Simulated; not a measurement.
## Ta: geometry relaxation

- system: Ta (Fm-3m, 1 atom in the cell)
- method: DFT PBEsol, scalar-relativistic, plane waves, PAW, no spin polarisation

The structure derives from an entry of the Crystallography Open Database. It belongs to a series of runs on one base structure; here: relaxed at 11 GPa. Figures and captions count atoms from 1; the log counts them from 0 in places.

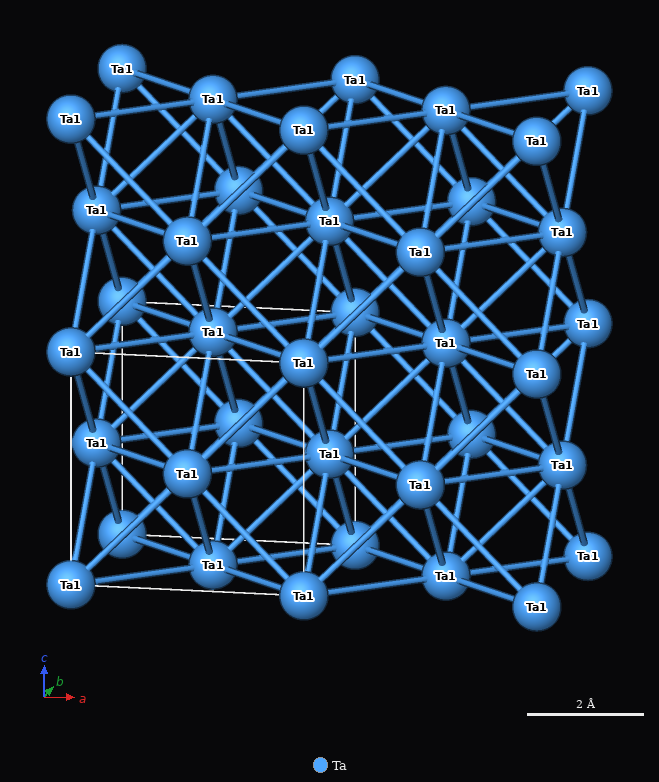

**Figure 1.** The structure as given in the input (ball-and-stick view of the cell 4 times as large as that of the calculation, set on its symmetry axes, repeated 2 × 1 × 2, seen slightly off an axis; atoms are numbered from 1 in the order of the input).

**Key numbers**

| quantity | value |
| --- | --- |
| outcome | converged |
| space group (tolerance 0.01 Å) | Fm-3m (225) |
| electrons treated | 13 |
| free energy | −9806.2491 eV |
| Fermi energy | 19.687 eV |
| gap on the k-point mesh | none (metallic) |
| pressure | 10.99 GPa |
| final volume | 17.35 Å³ |
| largest force (length of the vector) at the end | under 0.001 eV/Å |
| final cell | a = 2.906 Å, b = 2.906 Å, c = 2.906 Å, α = 60.00°, β = 60.00°, γ = 60.00° |
| hardware | 1 thread of Arm Neoverse V1, 24 GiB of memory available, shared host |
| wall time | 19 s |
| peak memory | 0.34 GiB |

Results for this metal are sensitive to the k-point mesh. Spin–orbit coupling is left out, which matters for Ta. The cell was relaxed to the target pressure of the input; what is minimised is then the enthalpy E + pV.

**Input file**
```yaml
crystal:
  lattice:
    - [0.0, 2.0727544259, 2.0727544259]
    - [2.0727544259, 0.0, 2.0727544259]
    - [2.0727544259, 2.0727544259, 0.0]
  atoms:
    - { symbol: Ta, position: [0.0, 0.0, 0.0] }
basis:
  ecutwfc: 420
kpoints:
  mp_grid: { grid: [20, 20, 20] }
hamiltonian:
  xc: pbesol
scf:
  occupations: { method: fermi_dirac, width: 0.15 }
output:
  forces: true
  stress: true
  eigenvalues: true
relax:
  adjacent_minimum: "off"
  f_tol: 0.001
  max_steps: 60
  cell: { stress_tol: 0.02, p_target: 11.0 }
```

Launch command:
```bash
dft run input.yaml --threads 1 --pin off --max-ram 3072MiB --backend cpu --events-out ev --progress --plain --runs-dir out
```

**Log**
```
Engine: dft, aarch64-unknown-linux-gnu
Pseudopotentials: kind: paw
Pseudopotential: Ta, paw, valence charge 13, recommended cutoff 420 eV (normal), Ta.paw
Functional definition: PBEsol
  exchange = pbesol_x
  correlation = pbesol_c
Crystal: 1 atoms, lattice volume = 17.810 Å³
Basis set: ecut = 420 eV, 331 PW (Γ), exchange–correlation on 40×40×40 points (8 copies of the dense FFT grid, shifted against one another)
Bands: 11, of which v1, the nominal top of the filled ones, is band 7 counted from 1 (6 counted from 0)
Symmetry: 48 space group operations
Space group: Fm-3m (ITA 225), of the structure as read, at distance tolerance 2.6e-5 Å
k-points: 256 of 8000
Non-local potential: Ta, projectors of the file, l = 0: 3, l = 1: 2, l = 2: 2, l = 3: 1
PAW form: soft (Blöchl's): semilocal exchange-correlation on the pseudo side does not see the compensation charge
PAW frozen core: Ta, regenerated for the run's functional, and the local potential with it (the file was generated under x = pbe(κ = 0.804, μ = 0.2195149727645171), c = pbe(β = 0.06672455060314922))
PAW one-centre angular grid: Ta, 590 points (default); XC on 64 Gauss nodes
Initial density: superposition of atomic densities (neutral atoms: chi_scale 0, normalization atom), corrected by the library's trained network
Initial wavefunctions: pseudopotential atomic-orbital guess
Functional: x = pbesol(κ = 0.804, μ = 0.12345679012345678), c = pbesol(β = 0.046)
SCF iter   1: F=—  HF=-9806.271804 eV  |F-HF|=—  |Δ(HF+E_count)|=         —  Δρ=2.40e-3  dr2=3.30e-4  ethr=1.77e-3  ⟨swp⟩=5.1  Hψ=15570  notcnv=0
preconditioner: auto → none  [metal: Δε(μ)=0.017 eV  Ē_g=8.256 eV  σ=0.150 eV  W_gap=0.03  n_scr=0 (ndim 8)  ℏωp=19.7 eV  f_vac=0.000  D(μ)=1.19/eV (n_scr^D=14)]
SCF iter   2: F=—  HF=-9806.271734 eV  |F-HF|=—  |Δ(HF+E_count)|=   6.97e-5  Δρ=1.24e-3  dr2=7.74e-5  ethr=2.54e-6  ⟨swp⟩=2.3  Hψ=6256  notcnv=0
SCF iter   3: F=—  HF=-9806.271786 eV  |F-HF|=—  |Δ(HF+E_count)|=   5.22e-5  Δρ=1.46e-4  dr2=1.08e-6  ethr=5.95e-7  ⟨swp⟩=1.9  Hψ=3279  notcnv=0
SCF iter   4: F=—  HF=-9806.271786 eV  |F-HF|=—  |Δ(HF+E_count)|=   1.36e-7  Δρ=5.21e-5  dr2=1.40e-7  ethr=8.33e-9  ⟨swp⟩=2.0  Hψ=3729  notcnv=0
iter 5 did not close the SCF: its close was put off for the readings that it lacked (scf_convergence_deferred on its scf_iter line)
SCF iter   5: F=-9806.271786 eV  HF=-9806.271786 eV  |F-HF|=1.53e-9  |Δ(HF+E_count)|=   3.23e-8  Δρ=3.46e-6  dr2=1.94e-9  ethr=1.08e-9  ⟨swp⟩=2.0  Hψ=4373  notcnv=0
SCF iter   6: F=-9806.271786 eV  HF=-9806.271786 eV  |F-HF|=7.64e-11  |Δ(HF+E_count)|=  8.13e-10  Δρ=1.62e-6  dr2=1.51e-10  ethr=1.49e-11  ⟨swp⟩=1.9  Hψ=8928  notcnv=0
SCF 1 converged in 6 iterations: F = -9806.271786 eV  dr2 = 1.51e-10
  greatest PAW one-centre occupation: 1.000 electrons in one spin orbital (limit 2), on the Ta atom at site 0 (counted from 0), in its partial waves of l = 0
relax step   1: F+E_penalty+E_count = -9806.27178591 eV  Δ(F+E_penalty+E_count) = +0.000e0 eV  max|allowed force component| = 0.000e0 eV/Å  Δτ_max = 0.0000 Å  P = +5.003 GPa  Ω = 17.810 Å³  (6 SCF iters, dr2 threshold 1.00e-7 eV, accepted)
Crystal: 1 atoms, lattice volume = 15.849 Å³
Initial density: handed on by an earlier stage of this run
Initial wavefunctions: those handed on with the density
iter 1 solved again at ethr=1.12e-5 eV; its pass at ethr=3.10e-3 eV (dr2=1.45e-3 eV) is discarded
SCF iter   1: F=—  HF=-9806.033824 eV  |F-HF|=—  |Δ(HF+E_count)|=         —  Δρ=3.67e-3  dr2=1.48e-3  ethr=1.12e-5  ⟨swp⟩=1.0  Hψ=21894  notcnv=0
preconditioner: auto → none  [metal: Δε(μ)=0.007 eV  Ē_g=9.235 eV  σ=0.150 eV  W_gap=0.01  n_scr=0 (ndim 8)  ℏωp=20.9 eV  f_vac=0.000  D(μ)=1.11/eV (n_scr^D=14)]
SCF iter   2: F=—  HF=-9806.034370 eV  |F-HF|=—  |Δ(HF+E_count)|=   5.46e-4  Δρ=1.39e-3  dr2=1.16e-4  ethr=1.12e-5  ⟨swp⟩=2.6  Hψ=3980  notcnv=0
SCF iter   3: F=—  HF=-9806.034712 eV  |F-HF|=—  |Δ(HF+E_count)|=   3.42e-4  Δρ=2.74e-4  dr2=2.85e-6  ethr=8.93e-7  ⟨swp⟩=2.1  Hψ=3544  notcnv=0
SCF iter   4: F=—  HF=-9806.034733 eV  |F-HF|=—  |Δ(HF+E_count)|=   2.10e-5  Δρ=8.31e-6  dr2=6.93e-9  ethr=7.69e-10  ⟨swp⟩=4.0  Hψ=14943  notcnv=0
SCF iter   5: F=-9806.034733 eV  HF=-9806.034733 eV  |F-HF|=3.27e-11  |Δ(HF+E_count)|=   1.13e-9  Δρ=1.11e-6  dr2=1.13e-10  ethr=5.33e-11  ⟨swp⟩=1.8  Hψ=8969  notcnv=0
SCF 2 converged in 5 iterations: F = -9806.034733 eV  dr2 = 1.13e-10
relax step   2: F+E_penalty+E_count = -9806.03473316 eV  Δ(F+E_penalty+E_count) = +2.371e-1 eV  max|allowed force component| = 0.000e0 eV/Å  Δτ_max = 0.0000 Å  P = +36.484 GPa  Ω = 15.849 Å³  energy of the carried Pulay correction = +7.500e-4 eV  (5 SCF iters, dr2 threshold 1.00e-7 eV, rejected (line search))
Crystal: 1 atoms, lattice volume = 17.400 Å³
iter 1 solved again at ethr=9.29e-6 eV; its pass at ethr=3.10e-3 eV (dr2=1.21e-3 eV) is discarded
SCF iter   1: F=—  HF=-9806.251879 eV  |F-HF|=—  |Δ(HF+E_count)|=         —  Δρ=2.98e-3  dr2=1.17e-3  ethr=9.29e-6  ⟨swp⟩=1.0  Hψ=21801  notcnv=0
preconditioner: auto → none  [metal: Δε(μ)=0.029 eV  Ē_g=8.456 eV  σ=0.150 eV  W_gap=0.05  n_scr=0 (ndim 8)  ℏωp=19.9 eV  f_vac=0.000  D(μ)=1.17/eV (n_scr^D=14)]
SCF iter   2: F=—  HF=-9806.252180 eV  |F-HF|=—  |Δ(HF+E_count)|=   3.01e-4  Δρ=1.12e-3  dr2=8.45e-5  ethr=8.99e-6  ⟨swp⟩=2.6  Hψ=3966  notcnv=0
SCF iter   3: F=—  HF=-9806.252402 eV  |F-HF|=—  |Δ(HF+E_count)|=   2.22e-4  Δρ=2.44e-4  dr2=2.69e-6  ethr=6.50e-7  ⟨swp⟩=2.1  Hψ=3389  notcnv=0
SCF iter   4: F=—  HF=-9806.252417 eV  |F-HF|=—  |Δ(HF+E_count)|=   1.48e-5  Δρ=7.94e-6  dr2=7.80e-9  ethr=2.07e-8  ⟨swp⟩=2.4  Hψ=4149  notcnv=0
SCF iter   5: F=—  HF=-9806.252417 eV  |F-HF|=—  |Δ(HF+E_count)|=   1.59e-7  Δρ=6.61e-7  dr2=2.88e-11  ethr=6.00e-11  ⟨swp⟩=2.6  Hψ=4172  notcnv=0
SCF iter   6: F=-9806.252417 eV  HF=-9806.252417 eV  |F-HF|=7.28e-12  |Δ(HF+E_count)|=  2.91e-11  Δρ=4.97e-8  dr2=1.54e-13  ethr=1.00e-12  ⟨swp⟩=5.1  Hψ=10602  notcnv=0
SCF 3 converged in 6 iterations: F = -9806.252417 eV  dr2 = 1.54e-13
relax step   3: F+E_penalty+E_count = -9806.25241682 eV  Δ(F+E_penalty+E_count) = +1.937e-2 eV  max|allowed force component| = 0.000e0 eV/Å  Δτ_max = 0.0000 Å  P = +10.342 GPa  Ω = 17.400 Å³  energy of the carried Pulay correction = +1.499e-4 eV  (6 SCF iters, accepted)
Crystal: 1 atoms, lattice volume = 17.351 Å³
iter 1 solved again at ethr=1.60e-8 eV; its pass at ethr=3.10e-3 eV (dr2=2.09e-6 eV) is discarded
SCF iter   1: F=—  HF=-9806.249150 eV  |F-HF|=—  |Δ(HF+E_count)|=         —  Δρ=8.83e-5  dr2=9.55e-7  ethr=1.60e-8  ⟨swp⟩=2.3  Hψ=19108  notcnv=0
preconditioner: auto → none  [metal: Δε(μ)=0.003 eV  Ē_g=8.470 eV  σ=0.150 eV  W_gap=0.01  n_scr=0 (ndim 8)  ℏωp=19.9 eV  f_vac=0.000  D(μ)=1.17/eV (n_scr^D=14)]
SCF iter   2: F=-9806.249151 eV  HF=-9806.249150 eV  |F-HF|=1.76e-7  |Δ(HF+E_count)|=   6.38e-8  Δρ=3.44e-5  dr2=8.06e-8  ethr=7.69e-10  ⟨swp⟩=3.4  Hψ=11982  notcnv=0
SCF 4 converged in 2 iterations: F = -9806.249151 eV  dr2 = 8.06e-8
relax step   4: F+E_penalty+E_count = -9806.24915053 eV  Δ(F+E_penalty+E_count) = +3.266e-3 eV  max|allowed force component| = 0.000e0 eV/Å  Δτ_max = 0.0000 Å  P = +11.023 GPa  Ω = 17.351 Å³  energy of the carried Pulay correction = +1.681e-4 eV  (2 SCF iters, dr2 threshold 1.00e-7 eV, accepted)
Crystal: 1 atoms, lattice volume = 17.353 Å³
iter 1 solved again at ethr=4.78e-10 eV; its pass at ethr=3.10e-3 eV (dr2=6.22e-8 eV) is discarded
SCF iter   1: F=—  HF=-9806.249263 eV  |F-HF|=—  |Δ(HF+E_count)|=         —  Δρ=3.17e-5  dr2=6.49e-8  ethr=4.78e-10  ⟨swp⟩=2.0  Hψ=18314  notcnv=0
preconditioner: auto → none  [metal: Δε(μ)=0.003 eV  Ē_g=8.469 eV  σ=0.150 eV  W_gap=0.01  n_scr=0 (ndim 8)  ℏωp=19.9 eV  f_vac=0.000  D(μ)=1.17/eV (n_scr^D=14)]
SCF iter   2: F=—  HF=-9806.249263 eV  |F-HF|=—  |Δ(HF+E_count)|=   1.61e-7  Δρ=1.50e-5  dr2=1.12e-8  ethr=4.78e-10  ⟨swp⟩=2.1  Hψ=3264  notcnv=0
SCF iter   3: F=-9806.249263 eV  HF=-9806.249263 eV  |F-HF|=3.09e-11  |Δ(HF+E_count)|=   4.40e-8  Δρ=1.64e-6  dr2=3.35e-10  ethr=9.94e-12  ⟨swp⟩=2.9  Hψ=9883  notcnv=0
SCF 5 converged in 3 iterations: F = -9806.249263 eV  dr2 = 3.35e-10
relax step   5: F+E_penalty+E_count = -9806.24926261 eV  Δ(F+E_penalty+E_count) = -1.121e-4 eV  max|allowed force component| = 0.000e0 eV/Å  Δτ_max = 0.0000 Å  P = +10.999 GPa  Ω = 17.353 Å³  energy of the carried Pulay correction = +1.675e-4 eV  (3 SCF iters, dr2 threshold 1.29e-9 eV, accepted)
Initial wavefunctions: pseudopotential atomic-orbital guess (no wavefunctions were taken with the density)
iter 1 solved again at ethr=4.44e-8 eV; its pass at ethr=3.10e-3 eV (dr2=5.77e-6 eV) is discarded
SCF iter   1: F=—  HF=-9806.249112 eV  |F-HF|=—  |Δ(HF+E_count)|=         —  Δρ=4.06e-5  dr2=3.08e-8  ethr=4.44e-8  ⟨swp⟩=3.2  Hψ=23747  notcnv=0
SCF iter   2: F=—  HF=-9806.249112 eV  |F-HF|=—  |Δ(HF+E_count)|=   1.26e-7  Δρ=1.99e-5  dr2=6.76e-9  ethr=2.37e-10  ⟨swp⟩=1.9  Hψ=3538  notcnv=0
SCF iter   3: F=—  HF=-9806.249112 eV  |F-HF|=—  |Δ(HF+E_count)|=   7.93e-9  Δρ=9.46e-7  dr2=5.01e-11  ethr=5.20e-11  ⟨swp⟩=2.2  Hψ=4517  notcnv=0
SCF iter   4: F=—  HF=-9806.249112 eV  |F-HF|=—  |Δ(HF+E_count)|=  2.18e-11  Δρ=1.93e-7  dr2=2.21e-12  ethr=1.00e-12  ⟨swp⟩=2.0  Hψ=4004  notcnv=0
SCF iter   5: F=-9806.249112 eV  HF=-9806.249112 eV  |F-HF|=0.00e0  |Δ(HF+E_count)|=    0.00e0  Δρ=1.04e-8  dr2=6.73e-15  ethr=1.00e-12  ⟨swp⟩=5.0  Hψ=9658  notcnv=0
SCF 6 converged in 5 iterations: F = -9806.249112 eV  dr2 = 6.73e-15
relax step   6: F+E_penalty+E_count = -9806.24911173 eV  Δ(F+E_penalty+E_count) = +1.509e-4 eV  max|allowed force component| = 0.000e0 eV/Å  Δτ_max = 0.0000 Å  P = +10.986 GPa  Ω = 17.353 Å³  stress off target by 1.40e-2 GPa  SCF on the basis re-selected at this cell (its energy is not comparable with the rows above)  (5 SCF iters)
```

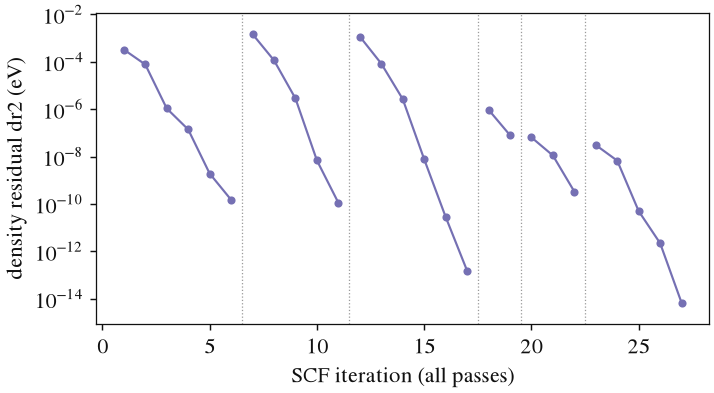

**Figure 2.** Convergence of the self-consistent field: density residual dr2 against the SCF iteration. The dotted lines part the SCF passes of the relaxation: geometry steps, rejected trials and re-solves on a re-selected basis. The 6 passes take 2 to 6 iterations each, 27 in all.

```
basis re-selected at this cell: Δ(F+E_penalty+E_count) = +1.509e-4 eV, ΔP = -0.013 GPa vs the last step (what re-selecting the basis moved, of the pressure what is left beyond the Pulay correction that the steps carried, after the strain that the cell walked since its last selection, with what the two solves' SCF thresholds leave and, on support functions, any second-order correction that the steps lacked; it is no measure of the basis error at this ecutwfc). This SCF's stress stands 1.40e-2 GPa from its target on what of the cell is left free (relax.cell.stress_tol is 2.00e-2 GPa) and its largest allowed force component is 0.00e0 eV/Å (relax.f_tol is 1.00e-3 eV/Å): within both
SCF converged after 5 iterations
Free energy (F): -9806.249112 eV
Harris-Foulkes:  -9806.249112 eV  (|F-HF|=0.00e0)
Internal energy: -9806.162028 eV  (E = F + TS)
E sigma→0 (E₀):  -9806.205570 eV
Entropy (-TS):   -0.087084 eV (-87.084 meV/atom)
Fermi energy:    19.687182 eV
--- Per-component energies (eV) ---
  E_band       = -94.188072
  E_kinetic    = 367.821815
  E_local      = -528.612886  (includes V_loc(G=0)·N_el)
  E_nonlocal   = 17.785308
  E_hartree    = 184.310758
  E_xc         = -217.508459
  E_vxc        = -204.484931  (∫ρ·V_xc dr)
  E_paw        = -8272.715494  (= ΣΔE_a)
  E_vpaw       = -115.319019  (= ΣTr[D̂ρ^β])
  E_aug_tail   = 0.000124  (compensation charges beyond the density's cutoff)
  E_ewald      = -1357.456841
  E_core_change = 0.213646  (= ΣΔE_core)
  E_smearing   = -0.087084  (= −TS)
  E_closure    = 0.000000  (closes the sum)
  Σ components = -9806.249112   (vs F -9806.249112, Δ=0.00e0)
--- Forces (eV/Å), atoms counted from 1 ---
  atom   1  Ta    -0.00000000     0.00000000     0.00000000
  max |Σ_I F_I| component: 8.22e-33 eV/Å
--- Stress (GPa, compression-positive) ---
       10.985971      -0.000000      -0.000000
       -0.000000      10.985971      -0.000000
       -0.000000      -0.000000      10.985971
  P = ⅓ Tr σ = 10.9860 GPa (109.860 kbar)
--- Band table (eV; the first three rows and the last of 256) ---
  k-point 0: bands = ["-47.6770", "-13.5765", "-13.5765", "-13.5765", "11.2181", "20.0669", "20.0669", "20.0669", "23.3996", "23.3996", "32.0288"]
  k-point 1: bands = ["-47.6740", "-13.6119", "-13.5808", "-13.5808", "11.3290", "19.9686", "20.1207", "20.1207", "23.3426", "23.3426", "32.2608"]
  k-point 2: bands = ["-47.6650", "-13.7139", "-13.5935", "-13.5935", "11.6518", "19.7084", "20.2655", "20.2655", "23.2049", "23.2049", "32.8932"]
  k-point 255: bands = ["-47.5080", "-14.4478", "-14.4478", "-14.0758", "16.5942", "18.4316", "18.4316", "21.7728", "26.8405", "30.4860", "30.8228"]
--- Relaxed structure (5 steps of the walk, 4 accepted, 1 SCFs on fresh bases) ---
  F+E_penalty+E_count = -9806.24911173 eV   max|allowed force component| = 0.000e0 eV/Å   (the final SCF, on the basis selected at the relaxed cell)
  cell:  # Å, volume = 17.3527 Å³
    - [2.3566095652142103e-34, 2.054843533966957, 2.054843533966957]
    - [2.054843533966957, -5.270525446526376e-34, 2.054843533966957]
    - [2.054843533966957, 2.054843533966957, -1.8948414747330472e-34]
  atoms:
    - { symbol: Ta, position: [0.0, 0.0, 0.0] }
```

**Trajectory as extended XYZ (Å, eV, eV/Å), 6 frames, from step=1 to step=6**
```
1
Lattice="0.0000 2.0728 2.0728 2.0728 0.0000 2.0728 2.0728 2.0728 0.0000" Properties=species:S:1:pos:R:3:forces:R:3 step=1 energy=-9806.27179 pressure_GPa=5.00
Ta    0.0000    0.0000    0.0000    0.0000   0.0000   0.0000
1
Lattice="0.0000 1.9937 1.9937 1.9937 0.0000 1.9937 1.9937 1.9937 0.0000" Properties=species:S:1:pos:R:3:forces:R:3 step=2 energy=-9806.03473 pressure_GPa=36.48 accepted=F
Ta    0.0000    0.0000    0.0000    0.0000   0.0000   0.0000
1
Lattice="0.0000 2.0567 2.0567 2.0567 0.0000 2.0567 2.0567 2.0567 0.0000" Properties=species:S:1:pos:R:3:forces:R:3 step=3 energy=-9806.25242 pressure_GPa=10.34
Ta    0.0000    0.0000    0.0000    0.0000   0.0000   0.0000
1
Lattice="0.0000 2.0548 2.0548 2.0548 0.0000 2.0548 2.0548 2.0548 0.0000" Properties=species:S:1:pos:R:3:forces:R:3 step=4 energy=-9806.24915 pressure_GPa=11.02
Ta    0.0000    0.0000    0.0000    0.0000   0.0000   0.0000
1
Lattice="0.0000 2.0548 2.0548 2.0548 0.0000 2.0548 2.0548 2.0548 0.0000" Properties=species:S:1:pos:R:3:forces:R:3 step=5 energy=-9806.24926 pressure_GPa=11.00
Ta    0.0000    0.0000    0.0000    0.0000   0.0000   0.0000
1
Lattice="0.0000 2.0548 2.0548 2.0548 0.0000 2.0548 2.0548 2.0548 0.0000" Properties=species:S:1:pos:R:3:forces:R:3 step=6 energy=-9806.24911 pressure_GPa=10.99
Ta    0.0000    0.0000    0.0000    0.0000   0.0000   0.0000
```

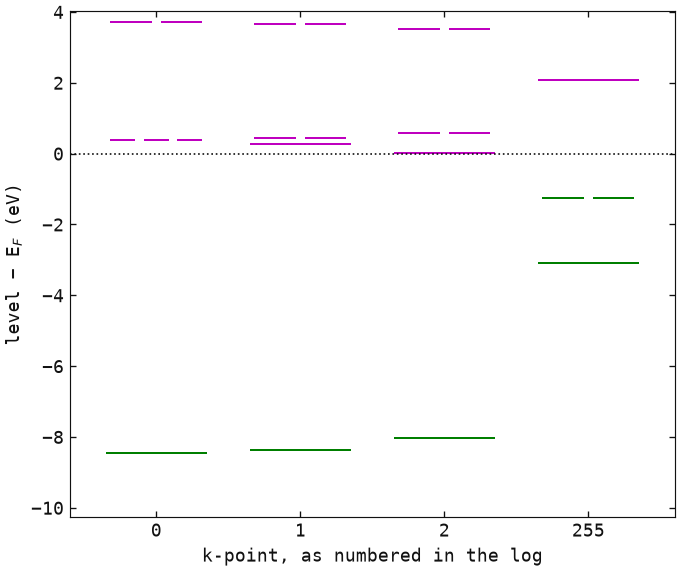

**Figure 3.** Kohn–Sham levels near the Fermi level (dotted) at the few k-points that the log prints; levels within 0.02 eV of each other stand side by side. The system is metallic on the full mesh.
